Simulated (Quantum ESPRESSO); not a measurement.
# NaNiO2: magnetism against volume

How does volume change the magnetic state of NaNiO2?

Main program and level: Quantum ESPRESSO 7.5; PBE with U = 6 eV on Ni d (ortho-atomic projectors); plane waves with GBRV 1.5 PBE potentials, no spin-orbit coupling.

## (1) Set-up

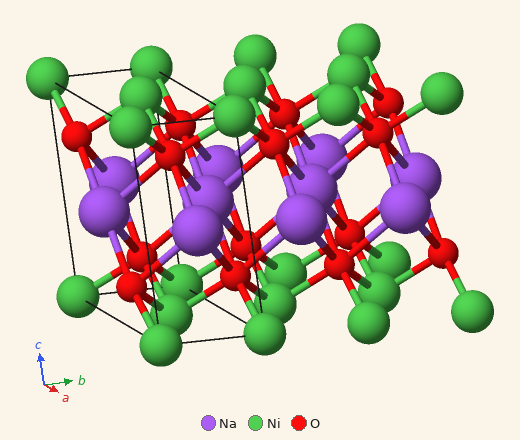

Start, viewed slightly off an axis; sodium purple, nickel green, oxygen red. 1×3×1 cells are drawn. This picture shows the conventional cell, with its axes. Some periodic images of atoms are drawn too.

The cell comes from the Crystallography Open Database.

## (2) Volume 0.92, ferro +

All lengths scale alike; the factor is that of the volume. Atoms keep their fractional places. Seeded atoms are those given a starting moment.

pw.in reads:

```
&CONTROL
  calculation = 'scf'
  prefix = 'pwscf'
  outdir = './tmp'
  pseudo_dir = './pseudo'
  disk_io = 'nowf'
  tprnfor = .true.
  tstress = .true.
/
&SYSTEM
  ibrav = 0
  nat = 4
  ntyp = 3
  ecutwfc = 40
  ecutrho = 280
  nbnd = 29
  occupations = 'smearing'
  smearing = 'fd'
  degauss = 0.00367493
  nspin = 2
  starting_magnetization(1) = 0
  starting_magnetization(2) = 0.1111
  starting_magnetization(3) = 0
/
&ELECTRONS
  conv_thr = 8d-09
  electron_maxstep = 150
  mixing_beta = 0.3
/
ATOMIC_SPECIES
Na     22.9898 na_pbe_v1.5.uspp.F.UPF
Ni     58.6934 ni_pbe_v1.4.uspp.F.UPF
O      15.9990 o_pbe_v1.2.uspp.F.UPF
CELL_PARAMETERS angstrom
   2.5919492219   -1.3908020215    0.0000000000
   2.5919492219    1.3908020215    0.0000000000
  -1.9039975230    0.0000000000    5.0924726995
ATOMIC_POSITIONS crystal
Na      0.5000000000    0.5000000000    0.5000000000
Ni      0.0000000000    0.0000000000    0.0000000000
O       0.2780000000    0.2780000000    0.7950000000
O       0.7220000000    0.7220000000    0.2050000000
K_POINTS automatic
8 8 4 0 0 0
HUBBARD {ortho-atomic}
U Ni-3d 6.0000
```

The run is started by

```bash
> OMP_NUM_THREADS=1 mpirun -n 4 pw.x -nk 4 -in pw.in > pw.out
```

The log of the run:

```text
Program PWSCF v.7.5 starts

     Message from routine setup:
     using ibrav=0 with symmetry is DISCOURAGED, use correct ibrav instead

     K-points division:     npool     =       4
     Subspace diagonalization in iterative solution of the eigenvalue problem:

     bravais-lattice index     =            0
     lattice parameter (alat)  =       5.5587  a.u.
     unit-cell volume          =     247.7691 (a.u.)^3
     number of atoms/cell      =            4
     number of atomic types    =            3
     number of electrons       =        39.00
     number of Kohn-Sham states=           29
     kinetic-energy cutoff     =      40.0000  Ry
     charge density cutoff     =     280.0000  Ry
     scf convergence threshold =      8.0E-09
     mixing beta               =       0.3000
     number of iterations used =            8  plain     mixing
     Exchange-correlation= SLA  PW   PBE  PBE
                           (   1   4   3   4   0   0   0)
     Hubbard projectors: ortho-atomic
     Hubbard parameters of DFT+U (Dudarev formulation) in eV:
     U(Ni-3d) =  6.0000

     Internal variables: lda_plus_u =T, lda_plus_u_kind = 0

     Internal variables: orbital_resolved =F, hub_pot_fix =F, apply_U = F

     celldm(1)=   5.558664  celldm(2)=   0.000000  celldm(3)=   0.000000
     celldm(4)=   0.000000  celldm(5)=   0.000000  celldm(6)=   0.000000

     crystal axes: (cart. coord. in units of alat)
               a(1) = (   0.881160  -0.472818   0.000000 )
               a(2) = (   0.881160   0.472818   0.000000 )
               a(3) = (  -0.647284   0.000000   1.731239 )

     reciprocal axes: (cart. coord. in units 2 pi/alat)
               b(1) = (  0.567434 -1.057490  0.212155 )
               b(2) = (  0.567434  1.057490  0.212155 )
               b(3) = ( -0.000000  0.000000  0.577621 )

     PseudoPot. # 1 for Na read from file:
     na_pbe_v1.5.uspp.F.UPF
     Pseudo is Ultrasoft, Zval =  9.0

     PseudoPot. # 2 for Ni read from file:
     ni_pbe_v1.4.uspp.F.UPF
     Pseudo is Ultrasoft + core correction, Zval = 18.0

     PseudoPot. # 3 for O  read from file:
     o_pbe_v1.2.uspp.F.UPF
     Pseudo is Ultrasoft + core correction, Zval =  6.0

     atomic species   valence    mass     pseudopotential
     Na                9.00    22.98980     Na( 1.00)
     Ni               18.00    58.69340     Ni( 1.00)
     O                 6.00    15.99900     O ( 1.00)

     Starting magnetic structure
     atomic species   magnetization
     Na              0.000
     Ni              0.111
     O               0.000

      4 Sym. Ops., with inversion, found

   Cartesian axes

     site n.     atom                  positions (alat units)
         1        Na     tau(   1) = (   0.5575183   0.0000000   0.8656197  )
         2        Ni     tau(   2) = (   0.0000000   0.0000000   0.0000000  )
         3        O      tau(   3) = (  -0.0246656   0.0000000   1.3763353  )
         4        O      tau(   4) = (   1.1397022   0.0000000   0.3549041  )

     number of k points=    78  Fermi-Dirac smearing, width (Ry)=  0.0037
                       cart. coord. in units 2pi/alat
        k(    1) = (   0.0000000   0.0000000   0.0000000), wk =   0.0039062
        k(    2) = (   0.0000000   0.0000000   0.1444052), wk =   0.0078125
        k(    3) = (   0.0000000   0.0000000  -0.2888104), wk =   0.0039062
        k(    4) = (   0.0709292   0.1321863   0.0265193), wk =   0.0156250
        k(    5) = (   0.0709292   0.1321863   0.1709246), wk =   0.0156250
        [... 73 further k-points ...]

     Dense  grid:    19595 G-vectors     FFT dimensions: (  30,  30,  60)

     Smooth grid:     8475 G-vectors     FFT dimensions: (  24,  24,  45)

     Check: negative core charge=   -0.000010
     Generating pointlists ...
     new r_m :   0.3125 (alat units)  1.7369 (a.u.) for type    1
     new r_m :   0.2662 (alat units)  1.4795 (a.u.) for type    2
     new r_m :   0.2662 (alat units)  1.4795 (a.u.) for type    3

     Initial potential from superposition of free atoms

     starting charge      36.9937, renormalised to      39.0000

     STARTING HUBBARD OCCUPATIONS:

     =================== HUBBARD OCCUPATIONS ===================
     ------------------------ ATOM    2 ------------------------
     Tr[ns(  2)] (up, down, total) =   5.00000  3.00000  8.00000
     Atomic magnetic moment for atom   2 =   2.00000
     [... lines left out ...]
     Number of occupied Hubbard levels =    8.0000

     Atomic wfc used for Hubbard projectors are orthogonalized

     Starting wfcs are   26 randomized atomic wfcs +    3 random wfcs

     Self-consistent Calculation

     iteration #  1     ecut=    40.00 Ry     beta= 0.30
     Davidson diagonalization with overlap
     ethr =  1.00E-02,  avg # of iterations =  5.2

     =================== HUBBARD OCCUPATIONS ===================
     ------------------------ ATOM    2 ------------------------
     Tr[ns(  2)] (up, down, total) =   4.64117  1.58376  6.22493
     Atomic magnetic moment for atom   2 =   3.05741
     [... lines left out ...]
     Number of occupied Hubbard levels =    6.2249

     total energy              =    -500.50844318 Ry
     estimated scf accuracy    <      10.10281248 Ry

     total magnetization       =     3.12 Bohr mag/cell
     absolute magnetization    =     3.22 Bohr mag/cell

     iteration #  2     ecut=    40.00 Ry     beta= 0.30
     Davidson diagonalization with overlap
     ethr =  1.00E-02,  avg # of iterations =  2.2

     total energy              =    -502.27541160 Ry
     estimated scf accuracy    <       5.38594868 Ry

     total magnetization       =     0.97 Bohr mag/cell
     absolute magnetization    =     0.99 Bohr mag/cell

     [... further iterations left out ...]

     iteration # 18     ecut=    40.00 Ry     beta= 0.30
     Davidson diagonalization with overlap
     ethr =  1.27E-10,  avg # of iterations =  1.2

     total energy              =    -503.07130114 Ry
     estimated scf accuracy    <       0.00000001 Ry

     total magnetization       =     1.00 Bohr mag/cell
     absolute magnetization    =     1.26 Bohr mag/cell

     iteration # 19     ecut=    40.00 Ry     beta= 0.30
     Davidson diagonalization with overlap
     ethr =  3.19E-11,  avg # of iterations =  1.5

     Magnetic moment per site  (integrated on atomic sphere of radius R)
     atom   1 (R=0.312)  charge=  7.9566  magn=  0.0013
     atom   2 (R=0.266)  charge= 15.1553  magn=  0.9961
     atom   3 (R=0.266)  charge=  5.2528  magn= -0.0152
     atom   4 (R=0.266)  charge=  5.2528  magn= -0.0152

     End of self-consistent calculation

     =================== HUBBARD OCCUPATIONS ===================
     ------------------------ ATOM    2 ------------------------
     Tr[ns(  2)] (up, down, total) =   4.59484  3.57376  8.16861
     Atomic magnetic moment for atom   2 =   1.02108
     [... lines left out ...]
     Number of occupied Hubbard levels =    8.1686

     Number of k-points >= 100: set verbosity='high' to print the bands.

     the Fermi energy is    10.2544 ev

!    total energy              =    -503.07130128 Ry
     estimated scf accuracy    <          1.5E-09 Ry
     smearing contrib. (-TS)   =      -0.00002627 Ry
     internal energy E=F+TS    =    -503.07127501 Ry

     The total energy is F=E-TS. E is the sum of the following terms:
     one-electron contribution =    -332.33347462 Ry
     hartree contribution      =     186.71947284 Ry
     xc contribution           =     -64.71208024 Ry
     ewald contribution        =    -292.89622661 Ry
     Hubbard energy            =       0.15103361 Ry

     total magnetization       =     1.00 Bohr mag/cell
     absolute magnetization    =     1.26 Bohr mag/cell

     convergence has been achieved in  19 iterations

     Forces acting on atoms (cartesian axes, Ry/au):

     atom    1 type  1   force =     0.00000000    0.00000000    0.00000000
     atom    2 type  2   force =     0.00000000    0.00000000    0.00000000
     atom    3 type  3   force =     0.00665823   -0.00000000    0.00488187
     atom    4 type  3   force =    -0.00665823   -0.00000000   -0.00488187

     Total force =     0.011676     Total SCF correction =     0.000062

     Computing stress (Cartesian axis) and pressure

          total   stress  (Ry/bohr**3)                   (kbar)     P=      160.94
   0.00112250  -0.00000000  -0.00000875          165.13       -0.00       -1.29
  -0.00000000   0.00121664   0.00000000           -0.00      178.97        0.00
  -0.00000875   0.00000000   0.00094298           -1.29        0.00      138.72

=------------------------------------------------------------------------------=
   JOB DONE.
=------------------------------------------------------------------------------=
```

Elapsed: 47 s, on 4 MPI ranks of Arm Neoverse V1, shared host; peak memory 0.44 GiB.

Spin moment in the atom's sphere by atom:

```
atom  spin moment in the atom's sphere (μB)
 Na1                                  0.001
 Ni2                                  0.996
  O3                                 -0.015
  O4                                 -0.015
```

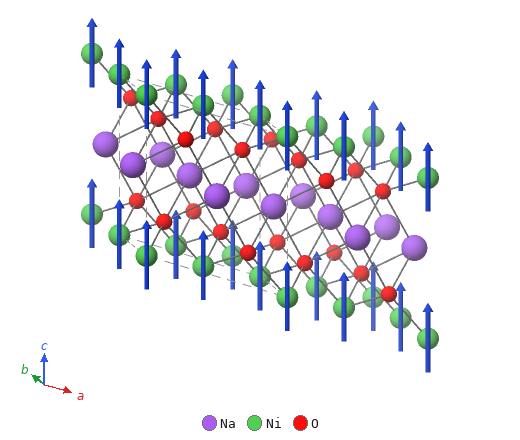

Spin moment in the atom's sphere as arrows, the longest 0.996 μB. Up and down stand for the sign. Arrows give size and sign along the axis of quantisation, drawn up and down the page. 2×2×1 conventional cells are drawn. Some periodic images of atoms are drawn too.

Read from the output:

```
smearing term TS       : 3.57e-4 eV
pressure               : 16.09 GPa
magnetization          : 1 μB
absolute magnetization : 1.257 μB
final state            : ferromagnetic
```

## (3) Volume 0.92, antiferro q=(1/2,1/2,0) +-

The wavevector q is in fractions of the reciprocal vectors of the crystal's primitive cell, as the cells of these inputs are built from it; moments change sign between cells as cos(2π q·R).

pw.in reads:

```
&CONTROL
  calculation = 'scf'
  prefix = 'pwscf'
  outdir = './tmp'
  pseudo_dir = './pseudo'
  disk_io = 'nowf'
  tprnfor = .true.
  tstress = .true.
/
&SYSTEM
  ibrav = 0
  nat = 8
  ntyp = 4
  ecutwfc = 40
  ecutrho = 280
  nbnd = 51
  occupations = 'smearing'
  smearing = 'fd'
  degauss = 0.00367493
  nspin = 2
  starting_magnetization(1) = 0
  starting_magnetization(2) = 0.1111
  starting_magnetization(3) = -0.1111
  starting_magnetization(4) = 0
/
&ELECTRONS
  conv_thr = 1.6d-08
  electron_maxstep = 150
  mixing_beta = 0.3
/
ATOMIC_SPECIES
Na     22.9898 na_pbe_v1.5.uspp.F.UPF
Ni1    58.6934 ni_pbe_v1.4.uspp.F.UPF
Ni2    58.6934 ni_pbe_v1.4.uspp.F.UPF
O      15.9990 o_pbe_v1.2.uspp.F.UPF
CELL_PARAMETERS angstrom
   5.1838984438   -2.7816040430    0.0000000000
   5.1838984438    0.0000000000    0.0000000000
  -1.9039975230    0.0000000000    5.0924726995
ATOMIC_POSITIONS crystal
Na      0.0000000000    0.5000000000    0.5000000000
Na      0.5000000000    0.5000000000    0.5000000000
Ni1     0.0000000000    0.0000000000    0.0000000000
Ni2     0.5000000000    0.0000000000    0.0000000000
O       0.0000000000    0.2780000000    0.7950000000
O       0.5000000000    0.2780000000    0.7950000000
O       0.0000000000    0.7220000000    0.2050000000
O       0.5000000000    0.7220000000    0.2050000000
K_POINTS automatic
4 8 4 0 0 0
HUBBARD {ortho-atomic}
U Ni1-3d 6.0000
U Ni2-3d 6.0000
```

The log of the run:

```text
     [... lines left out ...]
Program PWSCF v.7.5 starts
     [... lines left out ...]
     number of atoms/cell      =            8
     [... lines left out ...]
     number of electrons       =        78.00
     number of Kohn-Sham states=           51
     kinetic-energy cutoff     =      40.0000  Ry
     charge density cutoff     =     280.0000  Ry
     scf convergence threshold =      1.6E-08
     [... lines left out ...]
      4 Sym. Ops., with inversion, found
     [... lines left out ...]
     number of k points=    46  Fermi-Dirac smearing, width (Ry)=  0.0037
     [... lines left out ...]
     iteration # 21     ecut=    40.00 Ry     beta= 0.30
     [... lines left out ...]
     Magnetic moment per site  (integrated on atomic sphere of radius R)
     atom   1 (R=0.156)  charge=  7.9565  magn=  0.0014
     atom   2 (R=0.156)  charge=  7.9565  magn= -0.0014
     atom   3 (R=0.133)  charge= 15.1551  magn=  1.0155
     atom   4 (R=0.133)  charge= 15.1551  magn= -1.0154
     atom   5 (R=0.133)  charge=  5.2531  magn=  0.1581
     atom   6 (R=0.133)  charge=  5.2531  magn= -0.1581
     atom   7 (R=0.133)  charge=  5.2531  magn=  0.1581
     atom   8 (R=0.133)  charge=  5.2531  magn= -0.1581
     [... lines left out ...]
     Tr[ns(  3)] (up, down, total) =   4.60418  3.56333  8.16751
     [... lines left out ...]
     Tr[ns(  4)] (up, down, total) =   3.56339  4.60413  8.16752
     [... lines left out ...]
     the Fermi energy is    10.1799 ev
!    total energy              =   -1006.14301794 Ry
     estimated scf accuracy    <          8.5E-09 Ry
     smearing contrib. (-TS)   =      -0.00001204 Ry
     [... lines left out ...]
     total magnetization       =     0.00 Bohr mag/cell
     absolute magnetization    =     2.88 Bohr mag/cell
     convergence has been achieved in  21 iterations
     [... lines left out ...]
     Total force =     0.015130     Total SCF correction =     0.000061
     [... lines left out ...]
          total   stress  (Ry/bohr**3)                   (kbar)     P=      162.60
     [... lines left out ...]
```

It took 2.8 min on 4 MPI ranks; peak memory 0.74 GiB.

Spin moment in the atom's sphere by atom:

```
atom  spin moment in the atom's sphere (μB)
 Na1                                   0.00
 Na2                                   0.00
 Ni3                                   1.02
 Ni4                                  -1.02
  O5                                   0.16
  O6                                  -0.16
  O7                                   0.16
  O8                                  -0.16
```

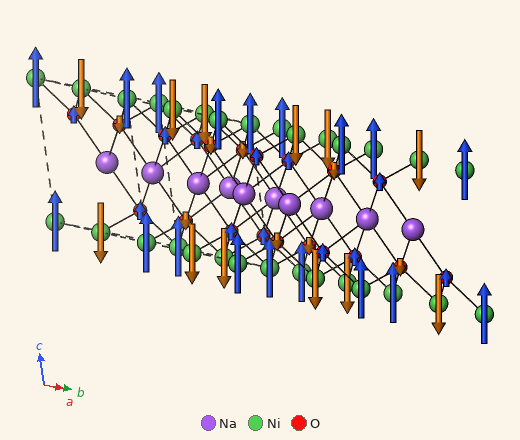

Spin moment in the atom's sphere as arrows, the longest 1.02 μB. Up and down stand for the sign. Arrows give size and sign along the axis of quantisation, drawn up and down the page. Each arrow also spans its atom, so small moments look longer than they are. The two directions have two colours. Bonds to atoms that aren't drawn are left out. 2×2×1 cells are drawn. Some periodic images of atoms are drawn too.

Read from the output:

```yaml
smearing_term_ts: 1.64e-4 eV
pressure: 16.26 GPa
magnetization: 0 μB
absolute_magnetization: 2.875 μB
final_state: antiferromagnetic
```

## (4) Volume 0.92, no spin polarisation

pw.in reads:

```
&CONTROL
  calculation = 'scf'
  prefix = 'pwscf'
  outdir = './tmp'
  pseudo_dir = './pseudo'
  disk_io = 'nowf'
  tprnfor = .true.
  tstress = .true.
/
&SYSTEM
  ibrav = 0
  nat = 4
  ntyp = 3
  ecutwfc = 40
  ecutrho = 280
  nbnd = 28
  occupations = 'smearing'
  smearing = 'fd'
  degauss = 0.00367493
/
&ELECTRONS
  conv_thr = 8d-09
  electron_maxstep = 150
  mixing_beta = 0.3
/
ATOMIC_SPECIES
Na     22.9898 na_pbe_v1.5.uspp.F.UPF
Ni     58.6934 ni_pbe_v1.4.uspp.F.UPF
O      15.9990 o_pbe_v1.2.uspp.F.UPF
CELL_PARAMETERS angstrom
   2.5919492219   -1.3908020215    0.0000000000
   2.5919492219    1.3908020215    0.0000000000
  -1.9039975230    0.0000000000    5.0924726995
ATOMIC_POSITIONS crystal
Na      0.5000000000    0.5000000000    0.5000000000
Ni      0.0000000000    0.0000000000    0.0000000000
O       0.2780000000    0.2780000000    0.7950000000
O       0.7220000000    0.7220000000    0.2050000000
K_POINTS automatic
8 8 4 0 0 0
HUBBARD {ortho-atomic}
U Ni-3d 6.0000
```

The log of the run:

```text
     [... lines left out ...]
Program PWSCF v.7.5 starts
     [... lines left out ...]
     number of atoms/cell      =            4
     [... lines left out ...]
     number of electrons       =        39.00
     number of Kohn-Sham states=           28
     kinetic-energy cutoff     =      40.0000  Ry
     charge density cutoff     =     280.0000  Ry
     scf convergence threshold =      8.0E-09
     [... lines left out ...]
      4 Sym. Ops., with inversion, found
     [... lines left out ...]
     number of k points=    78  Fermi-Dirac smearing, width (Ry)=  0.0037
     [... lines left out ...]
     iteration # 14     ecut=    40.00 Ry     beta= 0.30
     [... lines left out ...]
     Tr[ns(  2)] =   8.28872
     [... lines left out ...]
     the Fermi energy is    10.5309 ev
!    total energy              =    -503.01687901 Ry
     estimated scf accuracy    <          4.8E-09 Ry
     smearing contrib. (-TS)   =      -0.00259348 Ry
     [... lines left out ...]
     convergence has been achieved in  14 iterations
     [... lines left out ...]
     Total force =     0.024186     Total SCF correction =     0.000274
     [... lines left out ...]
          total   stress  (Ry/bohr**3)                   (kbar)     P=      139.51
     [... lines left out ...]
```

Elapsed: 19 s, on 4 MPI ranks; peak memory 0.37 GiB; 74 s of CPU time.

Read from the output:

- smearing term TS: 0.03529 eV
- pressure: 13.95 GPa
- final state: non-magnetic (no spin polarisation)

(Part 1 of 2 ends here.)

[Logs and program files are shortened in this print: banners, set-up blocks, solver, clock and traceback lines can be left out without a mark of their own.]

[Logs are printed without paths, hosts, clocks, repeated set-up lines and the standing remarks that a program may print on its own settings, such as how far it seeks lower states.]

[Hosts, paths, dates, database ids (printed as entryN), source tags and the programs' standing remarks are cut or masked in the printed files.]

[Where a cell is said to come from a database of computed structures, the database is the Materials Project.]
